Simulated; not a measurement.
# How the atoms sit in SnO

SnO, tetragonal, space group P4/nmm (No. 129), with a = 3.768 Å and c = 4.659 Å. The picture shows the structure after relaxing cell and atoms with LDA.

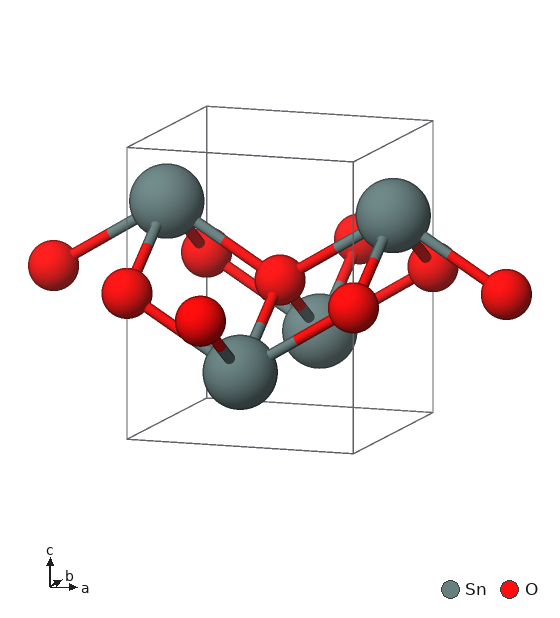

The frame is the conventional cell. Atoms beyond the cell are drawn where they complete the neighbours of those inside.

Around each Sn lie four O, 2.20 Å away. Each O is bound to four Sn. The bonds drawn link the atoms into layers; none run from one layer to the next.

With 2 formula units in a cell of 66.1 Å³ the density is 6.77 g/cm³.

Run time: 87 s on 1 thread of AMD EPYC 9R45 (Zen 5), shared host (cell relaxation, LDA, SnO, 8 atoms, k-mesh 10×10×4, cutoff 420 eV).
